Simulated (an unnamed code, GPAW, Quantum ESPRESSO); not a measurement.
# Monolayer SrPb2N2: surface electronic structure, part 7 of 7

Aim: the bands that angle-resolved photoemission would see on monolayer SrPb2N2, and the vacuum level. Spin–orbit coupling is left out of the bands unless a step names it.

unnamed code, Quantum ESPRESSO 7.5 and GPAW 26.7.0; DFT, LDA, plane-wave PAW, default files, scalar-relativistic (the session's first sound run).

So far. Step 2 (The crystal that the slab is cut from): At this lattice the functional leaves a pressure of -4.4 GPa, which narrows the bands against the functional's own equilibrium. Step 4 (Layer-resolved bands, DOS and potential): The largest force component on a free atom is 0.123 eV/Å. The relaxation held a dispersion term that this run leaves out, so the two needn't agree; the term doesn't enter the levels.

**9. GPAW, plane waves**

This step: DFT, LDA, PAW datasets of GPAW, plane waves, scalar-relativistic (GPAW 26.7.0).

GPAW, with its own PAW datasets and plane waves, is a further check on the main run's cell.

The input, run.py:

```python
import json
import numpy as np
from ase import Atoms
from ase.parallel import paropen
from gpaw import GPAW, PW, FermiDirac, Mixer, MixerDif, setup_paths

atoms = Atoms(['Pb', 'N', 'Sr', 'N', 'Pb'],
              cell=[[3.468763, 0.0, -0.0], [-1.734382, 3.004037, 0.0], [-0.0, 0.0, 20.80736]],
              scaled_positions=[[0.333333, 0.666667, 0.637216], [0.666667, 0.333333, 0.57621], [-0.0, 0.0, 0.5], [0.333333, 0.666667, 0.42379], [0.666667, 0.333333, 0.362784]],
              pbc=(True, True, True))
params = dict(mode=PW(500),
              xc='LDA',
              kpts={'size': (12, 12, 1), 'gamma': True},
              occupations=FermiDirac(0.02),
              nbands=-8,
              maxiter=200,
              txt='gs.txt',
              mixer=Mixer(0.05, 8, 80))
atoms.calc = calc = GPAW(**params)
atoms.get_potential_energy()
ef = calc.get_fermi_level()
nk, ns = len(calc.get_ibz_k_points()), calc.get_number_of_spins()
out = dict(free=atoms.get_potential_energy(force_consistent=True), ef=ef, nel=calc.get_number_of_electrons(), cell=atoms.cell[:], frac=atoms.get_scaled_positions(wrap=False),
           eig=[[calc.get_eigenvalues(k, s) for k in range(nk)] for s in range(ns)], forces=atoms.get_forces(apply_constraint=False))
out['v'] = calc.get_electrostatic_potential().mean(axis=(0, 1))
out['site_potential'] = calc.get_atomic_electrostatic_potentials()
dos = calc.dos(shift_fermi_level=False)
e = ef + np.arange(-30, 12, 0.05)
out['e'], out['dos'] = e - ef, dos.raw_dos(e, width=0.12)
kpts = [[0.333333, 0.333333, 0.0], [0.316667, 0.316667, 0.0], [0.3, 0.3, 0.0], [0.283333, 0.283333, 0.0], ..., [0.35, 0.3, 0.0]]  # list cut here
bands = calc.fixed_density(kpts=kpts, symmetry='off', txt='bands.txt', convergence={'bands': -2})
out['band_e'] = [[bands.get_eigenvalues(k, s) for k in range(len(kpts))] for s in range(ns)]
bands.write('bands.gpw', mode='all')
with paropen('out.json', 'w') as f:
    json.dump(out, f, default=lambda a: a.tolist())
```

Launch:

```console
> OMP_NUM_THREADS=1 mpirun -n 4 gpaw python run.py > run.log
```

Numbers of over 12 decimals in the logs are rounded to 6 here.

Output:

```text
__  _  _
 | _ |_)|_||  |
 |__||  | ||/\| - 26.7.0

units:  Angstrom and eV
cores:  4
OpenMP: True

Versions:

Paths:

Git-hashes:

OMP_NUM_THREADS: 1

Environment variables:
  GPAW_CPUPY:          False
  GPAW_DEBUG:          False
  GPAW_MPI_BACKEND:    cgpaw
  GPAW_MPI_OPTIONS:    None
  GPAW_NO_C_EXTENSION: False
  GPAW_NO_GPU_MPI:     False
  GPAW_TRACE:          False
  GPAW_USE_GPUS:       False

Input parameters:
  mode=PW(ecut=500.0),
  kpts=MonkhorstPack(size=(12, 12, 1), gamma=True),
  maxiter=200,
  mixer=Pulay(name='pulay', nmaxold=8, beta=0.05, weight=80, sigma=0.015, g_ss=None),
  nbands=-8,
  occupations=Occupations(name='fermi-dirac', width=0.02, fixmagmom=False),
  xc=XC(name='LDA')

Diagonalizing LCAO Hamiltonian
Converting LCAO to pw mode

         Pb

            N

       SrN

            Pb

Atoms  # Å, Bohr magnetons
|   | symbol |         x |        y |         z |    initial magnetic moments |
|---|--------|-----------|----------|-----------|-----------------------------|
| 0 |     Pb | -0.000002 | 2.002692 | 13.258783 | ( 0.0000,  0.0000,  0.0000) |
| 1 |      N |  1.734383 | 1.001345 | 11.989409 | ( 0.0000,  0.0000,  0.0000) |
| 2 |     Sr |  0.000000 | 0.000000 | 10.403680 | ( 0.0000,  0.0000,  0.0000) |
| 3 |      N | -0.000002 | 2.002692 |  8.817951 | ( 0.0000,  0.0000,  0.0000) |
| 4 |     Pb |  1.734383 | 1.001345 |  7.548577 | ( 0.0000,  0.0000,  0.0000) |

Unit cell  # Å
| periodic |         x |        y |         z |   lengths |     angles |
|----------|-----------|----------|-----------|-----------|------------|
|      yes |  3.468763 | 0.000000 | -0.000000 |  3.468763 |  90.000000 |
|      yes | -1.734382 | 3.004037 |  0.000000 |  3.468763 |  90.000000 |
|      yes | -0.000000 | 0.000000 | 20.807360 | 20.807360 | 120.000006 |

Number of symmetries: 2
Symmetry operations  # r_c * U_cc + t_c -> r_c
|   | kind |            matrix            |
|---|------|------------------------------|
| 0 |  E   |  1, 0, 0,  0, 1, 0,  0, 0, 1 |
| 1 |  i   | -1, 0, 0,  0,-1, 0,  0, 0,-1 |

BZ-sampling:
  Number of BZ points: 144
  Number of IBZ points: 74

  Monkhorst-Pack size: [12, 12, 1]
  Monkhorst-Pack shift: [0.041667, 0.041667, 0.0]

K-points  # in reciprocal-cell coordinates
|     |                                coordinates |     weight |
|-----|--------------------------------------------|------------|
|   0 | ( -0.00000000,  -0.00000000,   0.00000000) | 0.00694444 |
|   1 | ( -0.00000000,   0.08333333,   0.00000000) | 0.01388889 |
|   2 | ( -0.00000000,   0.16666667,   0.00000000) | 0.01388889 |
|   3 | ( -0.00000000,   0.25000000,   0.00000000) | 0.01388889 |
|   4 | ( -0.00000000,   0.33333333,   0.00000000) | 0.01388889 |
|   5 | ( -0.00000000,   0.41666667,   0.00000000) | 0.01388889 |
|   6 | ( -0.00000000,   0.50000000,   0.00000000) | 0.00694444 |
|   7 | (  0.08333333,  -0.41666667,   0.00000000) | 0.01388889 |
|   8 | (  0.08333333,  -0.33333333,   0.00000000) | 0.01388889 |
|   9 | (  0.08333333,  -0.25000000,   0.00000000) | 0.01388889 |
| ... |                                            |            |
|  73 | (  0.50000000,   0.50000000,   0.00000000) | 0.00694444 |

Plane wave coefficients: 5529
Cutoff: 500.0 eV

Spin-components: 1 (collinear spins)
Bands:           32
Projectors:      27
Spin-degeneracy: 2
Datatype:        complex128

  Storage: CPU
  Wave functions: 207_891_456 bytes (51_972_864 per core)
  Projectors: 194_898_240 bytes (48_724_560 per core)

Parallelization:
  kpt:    4
  domain: 1
  band:   1

Density:
  Valence electrons: 48.0
  Components: 1
  Grid points: [ 18  18 108]
  Charge: 0.0  # |e|

Potential:
  Grid points: [ 18  18 108]

species:
  Pb:
    name:    Lead
    Z:       82.0
    valence: 14
    core:    68
    charge:  0.0  # [|e|]
    file:    Pb.LDA.gz
    compensation charges:
      type: gauss
      rc: 0.38  # [Å]
      lmax: 2
    cutoffs:
      filter: 2.36  # [Å]
      core: 2.43  # [Å]
    projectors
    | kind |    occ | energy [eV] | rcut [Å] |
    |------|--------|-------------|----------|
    |   6s |  2.000 |     -12.249 |    1.259 |
    |   6p |  2.000 |      -3.713 |    1.275 |
    |   5d | 10.000 |     -21.326 |    1.217 |
    |    s |        |      14.962 |    1.259 |
    |    p |        |      23.498 |    1.275 |
    |    d |        |       5.885 |    1.217 |

    Using partial waves for Pb as LCAO basis

  N:
    name:    Nitrogen
    Z:       7.0
    valence: 5
    core:    2
    charge:  0.0  # [|e|]
    file:    N.LDA.gz
    compensation charges:
      type: gauss
      rc: 0.18  # [Å]
      lmax: 2
    cutoffs:
      filter: 1.11  # [Å]
      core: 0.96  # [Å]
    projectors
    | kind |    occ | energy [eV] | rcut [Å] |
    |------|--------|-------------|----------|
    |   2s |  2.000 |     -18.420 |    0.603 |
    |   2p |  3.000 |      -7.237 |    0.529 |
    |    s |        |       8.791 |    0.603 |
    |    p |        |      19.974 |    0.529 |
    |    d |        |       0.000 |    0.577 |

    Using partial waves for N as LCAO basis

  Sr:
    name:    Strontium
    Z:       38.0
    valence: 10
    core:    28
    charge:  0.0  # [|e|]
    file:    Sr.LDA.gz
    compensation charges:
      type: gauss
      rc: 0.40  # [Å]
      lmax: 2
    cutoffs:
      filter: 2.39  # [Å]
      core: 1.85  # [Å]
    projectors
    | kind |    occ | energy [eV] | rcut [Å] |
    |------|--------|-------------|----------|
    |   4s |  2.000 |     -40.901 |    1.291 |
    |   5s |  2.000 |      -3.641 |    1.291 |
    |   4p |  6.000 |     -22.864 |    1.291 |
    |    p |        |       4.348 |    1.291 |
    |    d |        |       0.000 |    1.254 |

    Using partial waves for Sr as LCAO basis

Reference energy: -1223280.351212  # eV

eigensolver:
  PPCG
  Converge bands: occupied
  niter=2

density mixing:
  Pulay-Mixer
  Linear mixing parameters: 0.05
  Old densities: 8
  Fourier metric: weight=80, sigma=0.015

occupation numbers:
  Fermi-Dirac:
    width: 0.0200  # eV

poisson solver:
  ecut: 4000.0  # eV

xc functional:
  name: None

convergence criteria:
- Maximum [total energy] change in last 3 cyles: 0.0005 eV / valence electron
- Maximum integral of absolute [dens]ity change: 0.0001 electrons / valence electron
- Maximum integral of absolute [eigenst]ate change: 4e-08 eV^2 / valence electron
maximum number of iterations: 200

SCF iterations
|iter     |      energy | eigst |  dens |
|---------|-------------|-------|-------|
|iter:   1|  -34.533446 | +0.37 |       |
|iter:   2|  -32.211114 | -0.93 | -0.95 |
|iter:   3|  -29.476839 | -0.34 | -1.03 |
|iter:   4|  -29.353739 | -1.65 | -1.36 |
|iter:   5|  -29.231695 | -1.42 | -1.37 |
|iter:   6|  -29.089102 | -2.04 | -1.58 |
|iter:   7|  -29.039060 | -2.36 | -1.79 |
|iter:   8|  -29.057806 | -2.61 | -2.22 |
|iter:   9|  -29.034368c| -2.93 | -2.15 |
|iter:  10|  -29.034650c| -4.41 | -2.99 |
|iter:  11|  -29.034443c| -4.55 | -2.91 |
|iter:  12|  -29.034277c| -4.56 | -3.17 |
|iter:  13|  -29.034273c| -5.94 | -3.63 |
|iter:  14|  -29.034280c| -6.25 | -3.80 |
|iter:  15|  -29.034279c| -6.94 | -4.34c|
|iter:  16|  -29.034279c| -7.23 | -4.47c|
|iter:  17|  -29.034279c| -8.01c| -4.62c|

Converged in 17 steps
Energy contributions relative to reference atoms: (reference = -1223280.351212)

Energy contributions:
  Kinetic:          39.586545
  Coulomb:         -32.626153
  Zero:             -0.693396
  External:          0.000000
  Xc:              -35.301275
  Entropy:          -0.000000
  Spinorbit:         0.000000
  ----------------------------
  Free energy:     -29.034279
  Extrapolated:    -29.034279

dipole moment: (-6.775691, -11.735846, 0.000036)  # |e|*Ang

Fermi level: 1.176
Eigenvalues  # (at kpt = [-0.000, -0.000, 0.000])
| band index |      eig [eV] | occ [0-2] |
|------------|---------------|-----------|
|          0 |       -32.787 |     2.000 |
|        ... |               |           |
|         16 |        -6.921 |     2.000 |
|         17 |        -6.613 |     2.000 |
|         18 |        -1.270 |     2.000 |
|         19 |        -0.809 |     2.000 |
|         20 |        -0.809 |     2.000 |
|         21 |        -0.199 |     2.000 |
|         22 |        -0.199 |     2.000 |
|         23 |         0.093 |     2.000 |
|         24 |         1.848 |     0.000 |
|         25 |         2.478 |     0.000 |
|         26 |         4.704 |     0.000 |
|         27 |         5.110 |     0.000 |
|         28 |         5.208 |     0.000 |
|         29 |         6.181 |     0.000 |
|         30 |         6.228 |     0.000 |
|         31 |         6.228 |     0.000 |

Gap: 1.695 eV
Transition (v -> c):
  (s=0, k=11, n=23, [0.08, -0.08, 0.00]) -> (s=0, k=0, n=24, [-0.00, -0.00, 0.00])
Direct/indirect transitions are different
Direct gap: 1.755 eV
Transition at: (s=0, k=0, n=23, [-0.00, -0.00, 0.00])

Forces  # eV/Ang
|        x |        y |        z |
|----------|----------|----------|
|  0.00000 | -0.00000 |  0.12037 |  # Pb   0
| -0.00002 |  0.00001 |  0.02285 |  # N    1
|  0.00000 |  0.00000 |  0.00000 |  # Sr   2
|  0.00002 | -0.00001 | -0.02285 |  # N    3
| -0.00000 |  0.00000 | -0.12037 |  # Pb   4

  Forces:   0.253  #

Max RSS: 393.230  # MiB
```

Numbers from this step:

```yaml
free_energy: -29.03 eV
fermi_energy: 1.176 eV
gap_on_the_k_mesh: 1.695 eV
ionisation_potential_upper_face: 5.108 eV
upper_vacuum_level_less_the_lowest_empty_level_kohn_sham_affinity: 3.412 eV
ionisation_potential_lower_face: 5.108 eV
```

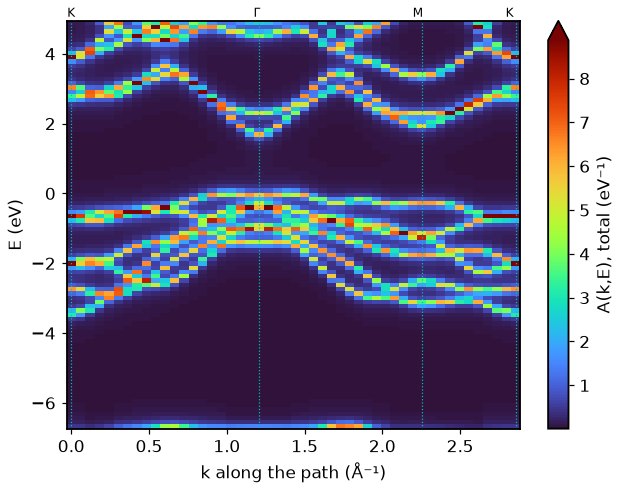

A(k,E), total over k along the path and E. Zero: valence-band maximum.

Peaks of A(k,E) at the labelled points: for each region the eleven nearest the zero at most, each over 6 % of that point's highest, and the highest may be left out; weight and spread sum the levels within three half widths or 0.3 eV, so near peaks share levels. Peaks of the spectral function, the first 40 of 66 rows:

```csv
point,weight on,E (eV),A (1/eV),weight near the peak,rms spread of levels (eV)
K,total,-3.44,6.253,1,0
K,total,-2.76,6.281,1,0
K,total,-2,12.78,2,0
K,total,-0.68,12.29,2,0
K,total,2.74,6.506,2,0.148
K,total,3.04,6.384,1,0
K,total,3.9,12.58,2,0
K,top,-3.44,2.968,0.475,0
K,top,-2.76,3.021,0.482,0
K,top,-2,4.971,0.777,0
K,top,-0.68,5.57,0.907,0
K,top,2.74,3.056,0.951,0.148
K,top,3.04,3.071,0.482,0
K,top,3.9,5.461,0.868,0
K,middle,-3.44,0.317,0.05,0
K,middle,-2,2.834,0.445,0
K,middle,-0.68,1.15,0.187,0
K,middle,2.74,0.393,0.097,0.144
K,middle,3.9,1.655,0.263,0
Γ,total,-1.42,6.45,1,0
Γ,total,-0.96,12.77,2,0
Γ,total,-0.36,12.91,3,0.138
Γ,total,-0.06,6.755,3,0.138
Γ,total,1.7,6.268,1,0
Γ,total,2.32,6.42,1,0
Γ,total,4.54,6.393,1,0
Γ,top,-1.42,2.066,0.317,0
Γ,top,-0.96,5.426,0.85,0
Γ,top,-0.36,6.042,1.352,0.135
Γ,top,-0.06,2.811,1.352,0.135
Γ,top,1.7,2.939,0.469,0
Γ,top,2.32,3.028,0.472,0
Γ,top,4.54,1.695,0.266,0
Γ,middle,-1.42,2.316,0.366,0
Γ,middle,-0.96,1.919,0.299,0
Γ,middle,-0.36,0.825,0.296,0.144
Γ,middle,-0.06,1.127,0.296,0.144
Γ,middle,1.7,0.358,0.057,0
Γ,middle,2.32,0.32,0.05,0
Γ,middle,4.54,1.488,0.235,0
```

The planar mean, electrostatic potential oscillates, so the rows of the table below give means over windows of 0.96 Å about each position, cut where the curve ends. Its maxima inside the range that stand out by 2 % of the span (Å: eV): 8.38: -4.47, 9.34: -0.644, 11.46: -0.644, 12.43: -4.47. Its minima: 7.51: -20.9, 8.77: -7.99, 10.40: -17.2, 12.04: -7.99, 13.29: -20.9.

From the valence-band maximum. Planar mean, electrostatic potential against z; means over each step:

```csv
z (Å),"planar mean, electrostatic potential (eV)"
0.48,5.11
1.44,5.11
2.40,5.11
3.36,5.11
4.32,5.09
5.28,4.91
6.24,2.69
7.20,-13.0
8.16,-9.50
9.12,-3.81
10.08,-11.1
11.04,-6.06
12.00,-5.14
12.96,-14.4
13.92,-6.26
14.88,4.03
15.84,5.02
16.80,5.10
17.76,5.11
18.72,5.11
19.68,5.11
20.64,5.11
```

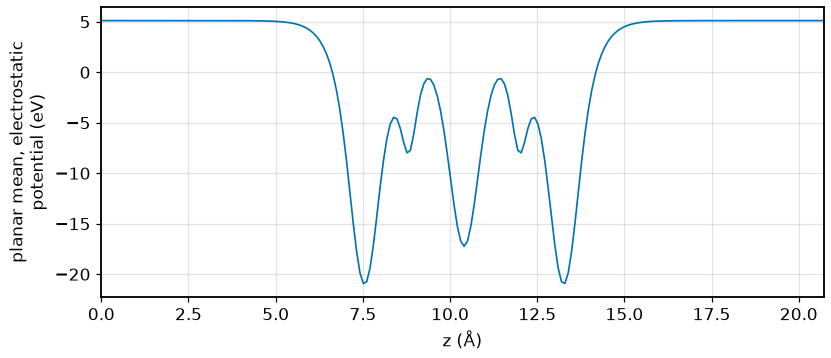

Planar mean, electrostatic potential against z.

The DOS has structure finer than the step of the table below, so its rows give means over 2 eV, whole bins alone (the curve runs from -17.8 to 5.27 eV). Peaks (eV: height): -15.6: 45.8, -6.8: 11.5, -0.7: 6.72, 5.0: 6.37.

Table of DOS by E, zero at the valence-band maximum; means over each step:

```csv
E (eV),DOS (states/eV/cell)
-16,12.0
-14,1.14
-12,1.86
-10,3.8e-4
-8,0.414
-6,1.59
-4,0.319
-2,3.51
0,2.17
2,1.33
4,2.85
```

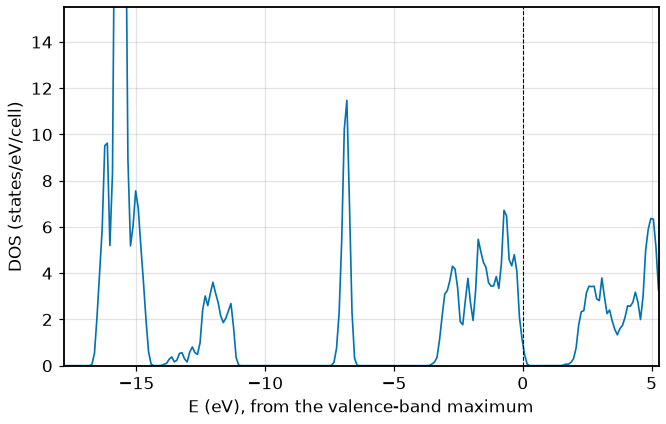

DOS, plotted against E. The peaks of deep states run off the scale.

**10. The programs side by side**

Same cell, functional and SCF mesh; potentials, basis and cutoffs are each program's own. Levels count from each run's own zero.

```csv
quantity,unnamed code,QE,GPAW
"ionisation potential, upper face (eV)",5.05,5.05,5.11
level at K (eV),-2.73,-2.73,-2.75
level at K (eV),-1.99,-1.99,-2.00
level at K (eV),-0.70,-0.70,-0.67
level at K (eV),2.73,2.73,2.74
level at Γ (eV),-1.42,-1.42,-1.42
level at Γ (eV),-0.96,-0.96,-0.96
level at Γ (eV),-0.34,-0.34,-0.35
level at Γ (eV),-0.06,-0.06,-0.06
level at M (eV),-1.74,-1.74,-1.75
level at M (eV),-1.29,-1.29,-1.26
level at M (eV),-1.16,-1.16,-1.18
level at M (eV),-0.30,-0.31,-0.29
```

**11. Summary of results**

| Property | Result |
| --- | --- |
| ionisation potential | 5.05 eV |
| electron affinity (Kohn–Sham) | 3.32 eV |

In words: The valence top of monolayer SrPb2N2 lies 5.05 eV below the vacuum and the lowest empty level 3.32 eV. The gap on the path is indirect, from a point between K and Γ to Γ. The scalar-relativistic gap is 1.40 eV wider than in the crystal as given, the usual direction, since the bands that disperse along the stacking narrow in few sheets; relaxation of the sheet may add to it. At 21.2 eV the valence spectrum has its highest listed peaks within 9.85 eV at 0.7 eV (N 2p), 1.5 eV (N 2p), 2.7 eV (N 2p) and 6.9 eV (N 2p). At 1486.7 eV the valence spectrum has its highest listed peaks within 13 eV at 0.7 eV (mixed, Pb 6p leading), 6.9 eV (Pb 6s) and 11.9 eV (N 2s), and the deeper Pb 5d line at 15.7 eV is higher still (without the spin–orbit splitting that a measurement shows). The shell named is the one with most of the intensity, cross sections included, not always the one with most states there. The plane-wave programs agree on the ionisation potential, upper face to 0.06 eV. Over the 12 levels in this table, those of QE differ from the unnamed code's by 0.002 eV on average and 0.005 eV at most, matching each to the nearest level within 0.3 eV. Over the 12 levels in this table, those of GPAW differ from the unnamed code's by 0.015 eV on average and 0.032 eV at most, matching each to the nearest level within 0.3 eV. The structure comes from a computed Materials Project entry, not from a measurement. Semilocal functionals put filled localised shells such as Pb 5d too near the top of the filled states. Spin–orbit coupling is left out, which matters for the heavy atoms here. The affinity uses the Kohn–Sham gap, which is too small, so the true affinity is lower and the true ionisation potential usually higher.

[Logs are printed without paths, hosts, clocks, repeated set-up lines and the standing remarks that a program may print on its own settings, such as how far it seeks lower states.]

[Hosts, paths, dates, database ids (printed as entryN), source tags and the programs' standing remarks are cut or masked in the printed files.]

[Maps of the electrostatic potential energy from the unnamed code leave out the sawtooth potential of an applied field or a dipole correction, so their vacuum need not be flat; work functions include it.]
